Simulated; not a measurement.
# ThSiO4 (I4_1/amd): V_Si, q = −3, part 2 of 2

One charge state (−3) of a vacancy in ThSiO4 (I4_1/amd), run in a cell of 48 host atoms with 1 Si taken out.

Plane-wave PAW DFT, PBEsol; relaxation and single points of a defect supercell at fixed charge in a uniform background.

So far: Starting point; Relaxing the atoms, PBEsol.

## (2) Relaxing the atoms, PBEsol (continued)

Level of this step: plane-wave PAW DFT, PBEsol; relaxation of all atoms of a defect supercell at fixed charge in a uniform background.

Relaxation path:

| step | energy less that of the first step (eV) | largest force component (eV/Å) |
| --- | --- | --- |
| 1 | 0.0000 | 5.6105 |
| 2 | -3.8649 | 1.6044 |
| 3 | -4.4853 | 0.5121 |
| 4 | -4.5586 | 0.1812 |
| 5 | -4.5676 | 0.0857 |
| 6 | -4.5670 | 0.0531 |
| 7 | -4.5696 | 0.0171 |
| 8 | -4.5697 | 0.0066 |
| 9 | -4.5697 | 0.0045 |

Relaxation step 6 was tried and not accepted.

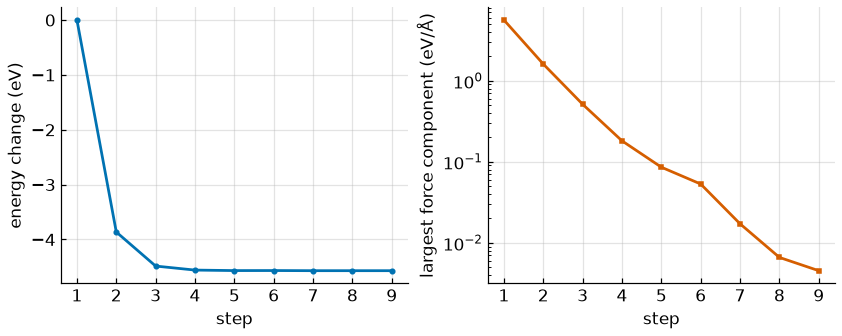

Energy and largest force along the relaxation.

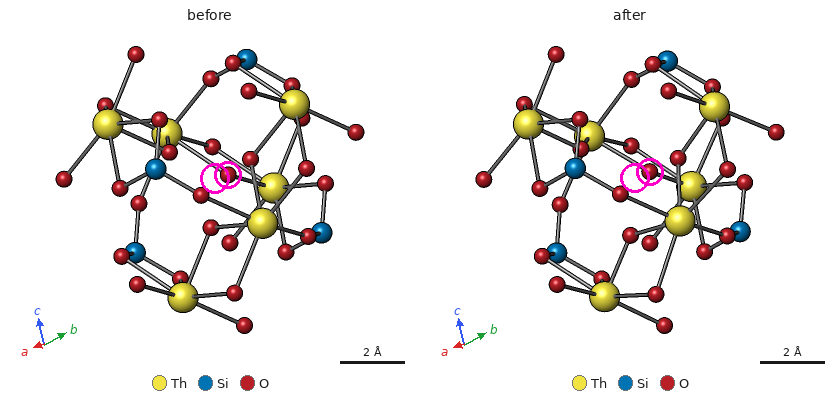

Before and after: the atoms that start within 5 Å of the centre. O33, which moves most, is ringed if it is among them. A ring with no atom in it marks the empty centre.

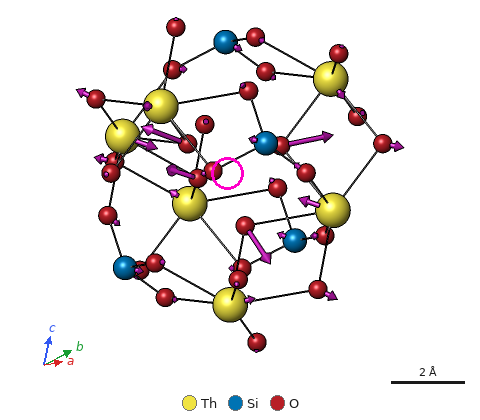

Displacements in the relaxation from the typed sites near the centre, exaggerated, the mean shift taken out; the longest in the cell stands for 0.31 Å. A ring marks the centre wherever it is empty.

The atoms that moved most (Å, from the sites as typed, ahead of the random displacement, the mean shift of all atoms taken out):

| atom | dx | dy | dz | length |
| --- | --- | --- | --- | --- |
| O33 | 0.056 | -0.182 | -0.240 | 0.306 |
| O46 | -0.055 | 0.182 | -0.240 | 0.306 |
| O17 | 0.182 | -0.055 | 0.239 | 0.306 |
| O30 | -0.182 | 0.054 | 0.240 | 0.306 |
| Th2 | 0.000 | 0.000 | 0.156 | 0.156 |
| Th4 | 0.000 | 0.000 | -0.156 | 0.156 |
| O21 | 0.008 | 0.011 | -0.097 | 0.098 |
| O24 | -0.008 | -0.012 | -0.097 | 0.098 |

The largest force component ends at 0.0045 eV/Å, within the tolerance of 0.02 eV/Å. The energy fell by 4.57 eV, counted from the randomly displaced start.

The atoms nearest to the centre after the run:

| atom | distance (Å) |
| --- | --- |
| O33 | 1.931 |
| O17 | 1.939 |
| O46 | 1.939 |
| O30 | 1.948 |
| Th2 | 2.988 |
| Th4 | 3.001 |
| O40 | 3.457 |
| O37 | 3.464 |
| O26 | 3.466 |
| O23 | 3.473 |

## (3) Levels and charges at this geometry

This run also reports how far each state near the gap is spread, and the spin density at the nuclei.

Input file qm3_M1.point/input.yaml:

```yaml
crystal:
  checkpoint: "../qm3_M1.relax.run"
  host: checkpoint
total_charge: -3
basis:
  ecutwfc: 420
  xc_grid: 2
hamiltonian:
  xc: pbesol
kpoints:
  mp_grid: { grid: [1, 1, 1] }
magnetization:
  spin_polarized: true
  initial_magnetization: 1
  spin_locking: { lock_magnetization: hard }
scf:
  occupations: { method: fermi_dirac, width: 0.01 }
  max_iter: 80
output:
  forces: true
  eigenvalues: true
  charged_corrections:
    epsilon: [3.7, 3.7, 3.93]
    static_epsilon: [13.47, 13.47, 11.97]
    defect_position: [0.5, 0.5, 0.5]
  eigenstates: { localisation: true }
  populations: true
  efg: {}
  band_densities: [{ bands: [v1, v1] }, { bands: [c1, c1] }]
  write_density: true
  write_potential: true
  volumetric_format: npy
checkpoint:
  read: "../qm3_M1.relax.run"
  write: "../qm3_M1.point.run"
  compress: false
  write_wavefunctions: false
  write_every: 100000
```

The run is started by

```bash
dft run input.yaml --threads 4 --pin off --max-ram 7536MiB --backend cpu --events-out ev --progress --plain --runs-dir out
```

Numbers of over 12 decimals in the logs are rounded to 6 here.

What it wrote:

```text
[...]
crystal.checkpoint: the structure is that of <dir>, a `relax` run, at its step 9: its result, under pbesol at a charge of -3 e; 47 atoms read, 0 with a starting moment; crystal.structure_sha256 for this input is
Th: projections on atomic orbitals take those of the free atom [Xe 4f14 5d10] 5f0 6s2 6p6 6d2 7s2, of charge +0.00 (hamiltonian.pseudopotentials.projection_atoms); [...]
Th: output.efg is read without spin–orbit coupling, which moves field gradients at and beside such atoms by some per cent and up to a factor of two; PAW files take it under magnetization.noncollinear and magnetization.spin_orbit
[...]
Crystal: 47 atoms, lattice volume = 640.664 Å³
Basis set: ecut = 420 eV, 12505 PW (Γ), exchange–correlation on 128×128×144 points (8 copies of the dense FFT grid, shifted against one another)
Bands: 207, of which v1, the nominal top of the filled ones, is band 160 counted from 1 (159 counted from 0)
Symmetry: 1 space group operations
[...]
k-points: 1
[...]
Stability of the state it starts from, as read at its close in the collinear treatment: not read negative (Ritz values of 1 − χ₀K, real part plus size of imaginary part, from 1.1 to 1.1, by its mixing steps under no symmetry); [...]
Starting moments: Σ|m| = 1 μB on 47 of 47 sites; this step starts from the density that it was given
[...]
iter 1 solved again at ethr=5.41e-8 eV; its pass at ethr=3.10e-3 eV (dr2=1.73e-4 eV) is discarded
[...]
SCF iter   9: F=-126790.382722 eV  HF=-126790.382722 eV  |F-HF|=1.60e-10  |Δ(HF+E_count)|=   4.02e-9  Δρ=1.85e-7 (↑1.24e-7 ↓1.85e-7)  dr2=5.52e-10  dr2_m=4.08e-11  M=1.000 μB ∫|m|=1.111 μB  ethr=4.36e-12  ⟨swp⟩=8.0  Hψ=2187  notcnv=0
SCF 1 converged in 9 iterations: F = -126790.382722 eV  dr2 = 5.52e-10
[...]
SCF converged after 9 iterations
[...]
Magnetization: 1.0000 μB (160.0000 up, 159.0000 down)
Absolute magnetization: 1.1167 μB (∫|ρ↑−ρ↓|, with the PAW one-centre terms)
[...]
Per-site moments (μB) at R_I (Å): [(0.00012765, 0.963114), (-0.000597011, 0.921776), (3.804247476556704e-5, 0.963749), [... 44 left out ...]
Free energy (F): -126790.382722 eV
[...]
Internal energy: -126790.377401 eV  (E = F + TS)
E sigma→0 (E₀):  -126790.380061 eV
Entropy (-TS):   -0.005321 eV (-0.113 meV/atom)
Fermi energy:    7.926351 (↑ 9.999527, ↓ 7.926351) eV
[...]
--- Forces (eV/Å), atoms counted from 1 ---
  atom   1  Th     0.00161263    -0.00087889     0.00206909
  atom   2  Th    -0.00140334    -0.00068633    -0.00099347
  [... 1 atom left out ...]
  atom   4  Th     0.00192087     0.00117794    -0.00380680
  [... 12 atoms left out ...]
  atom  17  O     -0.00337593     0.01556378     0.00407567
  [... 5 atoms left out ...]
  atom  23  O      0.00096949     0.00173388     0.00211086
  [... 2 atoms left out ...]
  atom  26  O     -0.00064480    -0.00112177     0.00065375
  [... 3 atoms left out ...]
  atom  30  O     -0.00082115    -0.01484738     0.00234498
  [... 2 atoms left out ...]
  atom  33  O     -0.01565489    -0.00004637    -0.00205795
  [... 3 atoms left out ...]
  atom  37  O     -0.00050811    -0.00027050    -0.00113064
  [... 2 atoms left out ...]
  atom  40  O      0.00079096    -0.00027126    -0.00059337
  [... 5 atoms left out ...]
  atom  46  O      0.01523528     0.00229588    -0.00214818
  [... 1 atom left out ...]
  max |Σ_I F_I| component: 1.42e-5 eV/Å
--- PAW observables at the nuclei: V_zz in 10²¹ V/m², potentials from the cell's mean, atoms counted from 1 ---
  [... 2 lines on atoms farther from the defect left out ...]
  atom   2  Th V_zz =   -20.842239   η = 0.7318   by run symmetry: allowed
            electrostatic potential = -20415.201566 V   contact ρ = 31035303.375703 e/Å³   contact ρ_s (e/Å³): all electrons -0.597393, valence -0.596963
  [... 2 lines on atoms farther from the defect left out ...]
  atom   4  Th V_zz =   -20.848337   η = 0.7291   by run symmetry: allowed
[...]
atom  17  O  V_zz =    +3.318301   η = 0.5794   by run symmetry: allowed
[...]
atom  23  O  V_zz =    +4.443011   η = 0.1464   by run symmetry: allowed
[...]
atom  26  O  V_zz =    +4.445091   η = 0.1459   by run symmetry: allowed
[...]
atom  30  O  V_zz =    +3.308864   η = 0.5836   by run symmetry: allowed
[...]
atom  33  O  V_zz =    +3.293154   η = 0.5874   by run symmetry: allowed
[...]
atom  37  O  V_zz =    +4.441119   η = 0.1483   by run symmetry: allowed
[...]
atom  40  O  V_zz =    +4.442680   η = 0.1476   by run symmetry: allowed
[...]
atom  46  O  V_zz =    +3.286965   η = 0.5888   by run symmetry: allowed
[...]
F Makov-Payne    = n/a  (the rows are of the electrons' constant alone; dft place-levels tells what screens the charge)
[...]
--- Band table (eV) ---
[...]
--- Löwdin populations: 47 sites ---
  site symbol       q [e]    m [muB]
     0     Th     10.8940    -0.0001
     1     Th     10.9553    -0.0117
  [... 1 atom left out ...]
     3     Th     10.9552    -0.0117
  [... 12 atoms left out ...]
    16      O      6.4158     0.1674
  [... 5 atoms left out ...]
    22      O      6.6546     0.0168
  [... 2 atoms left out ...]
    25      O      6.6546     0.0168
  [... 3 atoms left out ...]
    29      O      6.4159     0.1669
  [... 2 atoms left out ...]
    32      O      6.4159     0.1663
  [... 3 atoms left out ...]
    36      O      6.6546     0.0169
  [... 2 atoms left out ...]
    39      O      6.6546     0.0168
  [... 5 atoms left out ...]
    45      O      6.4160     0.1661
  [... 1 atom left out ...]
  spilling = 0.007152 (of n_electrons = 319.000000)
--- Band densities, each state counted as filled ---
  window                                       electrons  max residual (eV)  cut levels
  bands: [v1, v1]                    1.000000 + 1.000000             3.1e-8           0
  bands: [c1, c1]                    1.000000 + 1.000000             4.9e-5           0
```

It took 18 s on 4 threads of Arm Neoverse V2, shared host; peak memory 1.1 GiB.

From eigenstates.tsv, first k-point; energies on the run's zero. The participation number counts the atoms that a state is spread over, of 47; bands count from 0.

| spin | band | energy (eV) | occupation | participation | largest share on | share |
| --- | --- | --- | --- | --- | --- | --- |
| down | 153 | 7.268 | 1.00 | 12.3 | O30 | 0.14 |
| down | 154 | 7.285 | 1.00 | 11.5 | O46 | 0.14 |
| down | 155 | 7.291 | 1.00 | 12.1 | O33 | 0.14 |
| down | 156 | 7.582 | 1.00 | 9.9 | O30 | 0.16 |
| down | 157 | 7.645 | 1.00 | 12.8 | O46 | 0.13 |
| down | 158 | 7.901 | 0.93 | 10.5 | O33 | 0.15 |
| down | 159 | 7.952 | 0.07 | 10.3 | O17 | 0.15 |
| down | 160 | 12.346 | 0.00 | 10.4 | Th3 | 0.21 |
| down | 161 | 12.478 | 0.00 | 4.7 | Th3 | 0.37 |
| down | 162 | 12.539 | 0.00 | 4.3 | Th1 | 0.38 |
| down | 163 | 12.599 | 0.00 | 3.0 | Th3 | 0.49 |
| up | 154 | 7.163 | 1.00 | 8.4 | O46 | 0.22 |
| up | 155 | 7.210 | 1.00 | 21.3 | O30 | 0.09 |
| up | 156 | 7.495 | 1.00 | 10.3 | O30 | 0.16 |
| up | 157 | 7.531 | 1.00 | 13.4 | O46 | 0.13 |
| up | 158 | 7.643 | 1.00 | 13.5 | O30 | 0.14 |
| up | 159 | 7.653 | 1.00 | 13.7 | O33 | 0.13 |
| up | 160 | 12.343 | 0.00 | 10.5 | Th3 | 0.21 |
| up | 161 | 12.476 | 0.00 | 4.7 | Th3 | 0.37 |
| up | 162 | 12.537 | 0.00 | 4.3 | Th1 | 0.38 |
| up | 163 | 12.598 | 0.00 | 3.0 | Th3 | 0.49 |
| up | 164 | 12.611 | 0.00 | 5.5 | Th1 | 0.32 |

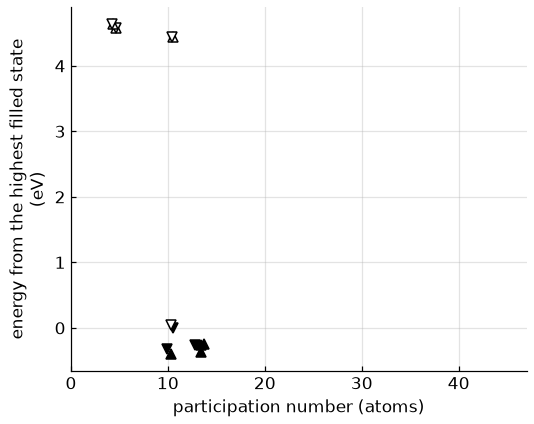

States next to the filling edge at the first k-point: energy against spread. Filled marks are occupied, open marks empty; triangles up and down are the spins.

Under PBEsol at the zone centre alone, the highest filled state is spin down, spread over 11 of 47 atoms, and the lowest empty one, 0.05 eV above it, is spin down, spread over 10 of 47 atoms.

Löwdin populations of the atoms near the centre, and their excess over far atoms of the same element, which can also hold differences between inequivalent host sites (the log counts sites from 0):

| atom | distance from the centre (Å) | electrons | excess |
| --- | --- | --- | --- |
| O33 | 1.93 | 6.416 | -0.257 |
| O17 | 1.94 | 6.416 | -0.257 |
| O46 | 1.94 | 6.416 | -0.257 |
| O30 | 1.95 | 6.416 | -0.257 |
| Th2 | 2.99 | 10.955 | 0.008 |
| Th4 | 3.00 | 10.955 | 0.008 |
| O40 | 3.46 | 6.655 | -0.018 |
| O37 | 3.46 | 6.655 | -0.018 |

The largest moments in the atoms' spheres: O17 0.15, O30 0.15, O33 0.15, O46 0.15, O28 0.03, O19 0.03 μB.

Isotropic hyperfine couplings from the contact spin densities (Fermi contact term with core polarisation, no dipolar part), the largest:

| atom | isotope | distance from the centre (Å) | contact spin density (e/Å³) | A (MHz) |
| --- | --- | --- | --- | --- |
| Th6 | 229Th | 3.88 | 1.51 | 32.2 |
| Th8 | 229Th | 3.89 | 1.50 | 32.0 |
| Th5 | 229Th | 3.88 | 1.50 | 32.0 |
| Th7 | 229Th | 3.89 | 1.49 | 31.9 |
| Th4 | 229Th | 3.00 | -0.600 | -12.8 |
| Th2 | 229Th | 2.99 | -0.597 | -12.8 |
| Si9 | 29Si | 6.30 | -0.0652 | 8.6 |
| O17 | 17O | 1.94 | 0.0712 | -6.4 |
| O30 | 17O | 1.95 | 0.0710 | -6.4 |
| O33 | 17O | 1.93 | 0.0707 | -6.4 |

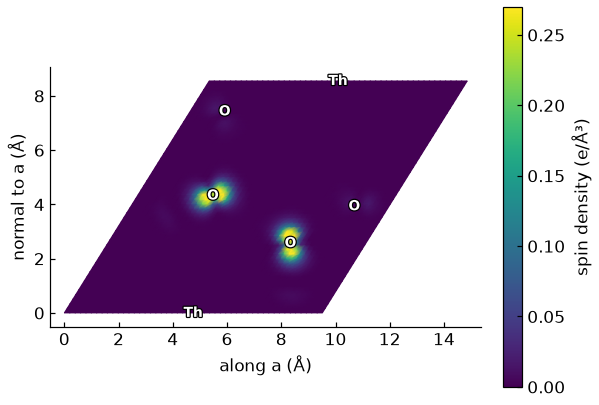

Spin density in the ac plane at fractional y = 0.500, through the centre, with atoms of Th and O within 0.45 Å of it.

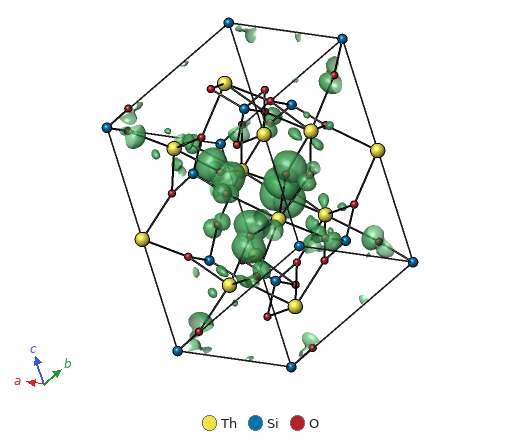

Surface of spin density = 0.011 e/Å³, which holds about 70 % of the integral of its size. Bonds to atoms that aren't drawn are left out.

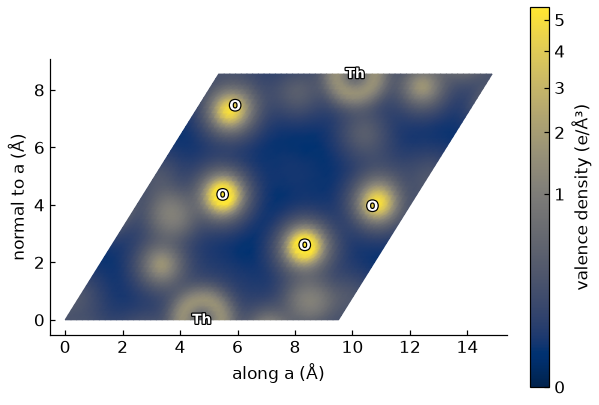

Valence density in the ac plane at fractional y = 0.500, through the centre, with atoms of Th and O within 0.45 Å of it. It is the smooth field of the valence electrons, not physical close to the nuclei. The colour scale is stretched toward low values.

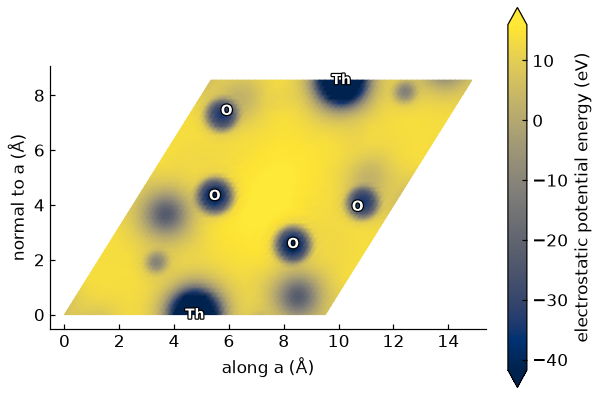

Electrostatic potential energy in the ac plane at fractional y = 0.500, through the centre, with atoms of Th and O within 0.45 Å of it. With pseudopotentials it is smooth inside the atoms' cores, unlike the true potential.

From the caveats of place-levels on the PBEsol run of this state at the zone centre alone, each cut to its opening words:

- charge −3 (1 μB): it parts from the run at its places by a charge that spreads by about 3.2 Å along one vector (1.4 Å or more is wide), by its potential at epsilon [3.7, 3.7, [...]
- charge −3 (1 μB): its only k-point is the zone centre, where a defect's energies can be off by tenths of an eV or more
- charge −3 (1 μB): its alignment with the host at atomic sites is doubtful: the cell is too small to show whether the defect's potential has decayed: take a larger one
- charge −3 (1 μB): flagged: stability check not made

## (4) Summary of results

```
charge                                                                 : −3
total moment                                                           : 1.00 μB, locked in the input
energy gained in the first finished relaxation of this state as set up : 4.57 eV, from the randomly displaced start
largest displacement from the ideal sites                              : 0.31 Å
atoms nearest to the centre                                            : O 1.93, O 1.94, O 1.94, O 1.95, Th 2.99, Th 3.00 Å
highest filled state at the first k-point                              : spin down, spread over 11 of 47 atoms
lowest empty state at the first k-point                                : 0.05 eV above it, spin down, spread over 10 of 47 atoms
largest moment in an atom's sphere                                     : 0.15 μB on O17; 3 others come within a tenth of that
```

**Reading.** At charge −3 the cell relaxes by 4.57 eV from its start (a figure that depends in part on that start) in its first finished relaxation; after the last one (PBEsol) atoms stand up to 0.31 Å from the ideal sites; at the first k-point the highest filled state is spread over 11 of 47 atoms and the lowest empty one lies 0.05 eV above it. place-levels (PBEsol) holds charge −3 at 1 μB, and puts (−2/−3) at 1.05 eV and (−3/−4) at 1.14 eV above the valence top, with a gap of 4.98 eV. The energy fell by 4.570 eV from the randomly displaced start; against the sites as typed, O33 ends farthest off, by 0.31 Å, once the mean shift is taken out. Against a neutral run at the same places, place-levels reads the difference in charge as wide (3.18 Å where it is widest against the cell, wide from 1.36 Å); the carrier so read can be that of either run. What this leaves open: sampling at the zone centre alone can move energies of charged and open-shell states by tenths of an eV or more in cells of this size; PBEsol makes the gap too small and tends to spread out bound carriers; spin–orbit coupling, which can matter with heavy atoms, is left out.

[Logs are printed without paths, hosts, clocks, repeated set-up lines and the standing remarks that a program may print on its own settings, such as how far it seeks lower states.]

[Hosts, paths, dates, database ids (printed as entryN), source tags and the programs' standing remarks are cut or masked in the printed files.]

[A defect's name tells the site on which it was built; relaxed atoms can leave that site.]

[For some hosts the program warned that the k-mesh of the response run may be too coarse for force constants and the static dielectric constant; such warnings are not shown here.]
